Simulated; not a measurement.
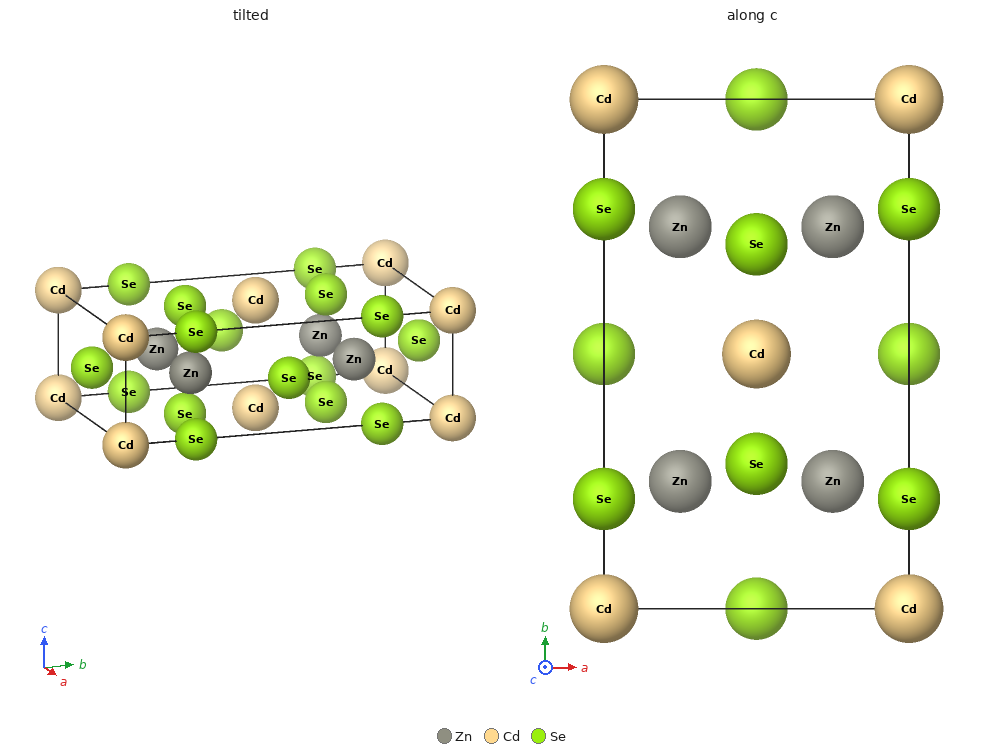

A spheres-only rendering, viewed slightly off an axis and along the c axis. Thin lines show the conventional unit cell, with boundary atoms drawn in all their periodic places. Cell: a = 6.94 Å, b = 11.59 Å, c = 3.72 Å, α = 90.00°, β = 90.00°, γ = 90.00°.

The cell started as a structure type filled with these elements by a generator (whether the compound takes this form wasn't checked). Earlier steps of the study, as a rule a relaxation of our own, may have changed the cell and positions, so they can lie some per cent off the listed ones. It was the input of a calculation with the program.

Q: What can be read from this drawing?

A: Its composition is Zn2CdSe3. It is base-centred orthorhombic, space group Cmmm (No. 65). With Z = 2, the cell contains 4 Zn, 2 Cd, 6 Se. Zn bonds to four Se in a square planar arrangement at about 2.6 Å. Cd is coordinated by two Se in a linear arrangement at about 2.5 Å. Se takes two kinds of site: 4i with four Zn and one Cd in a distorted square pyramidal arrangement (about 2.6 Å to Zn, 2.5 Å to Cd); 2c with no bonds drawn.

Level of theory and settings: DFT PBE, scalar-relativistic, plane waves, PAW, 420 eV cutoff, k-points about 0.18 Å⁻¹ apart, Gaussian smearing of 0.1 eV, no spin polarisation.

Q: What is the band gap, if any?

A: A metal: bands cross the Fermi level.

Q: What charge does Bader's analysis assign to each element?

A: Zn +0.68 e; Cd +0.62 e; Se -0.69 to -0.65 e.

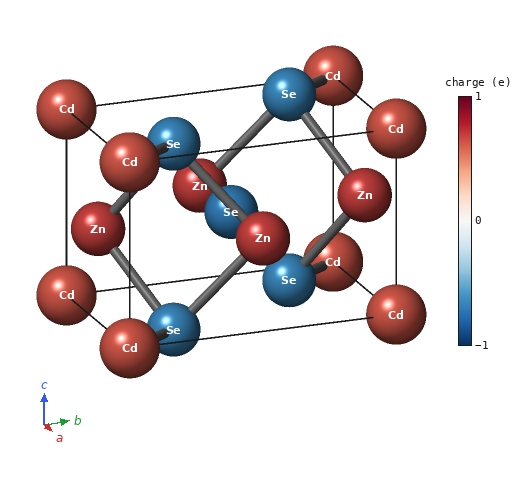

The atoms coloured by those charges. The run's cell of 6 atoms is drawn, so axes and origin can differ from the first picture.

Q: Do the forces and the stress vanish for this geometry?

A: Yes. All forces vanish to within 0.01 eV/Å. The pressure is 0.0 GPa, close to zero.

A run of the PBE single point behind this (6 atoms in its input) took 3.1 min (wall time) on one thread of Arm Neoverse V1, with a peak memory of 1.1 GiB. Launch command: `dft run input.yaml --threads 1 --pin off --max-ram 2560MiB --backend cpu --events-out ev --progress --plain --runs-dir out`. The host was shared with other jobs. The program was a development build.
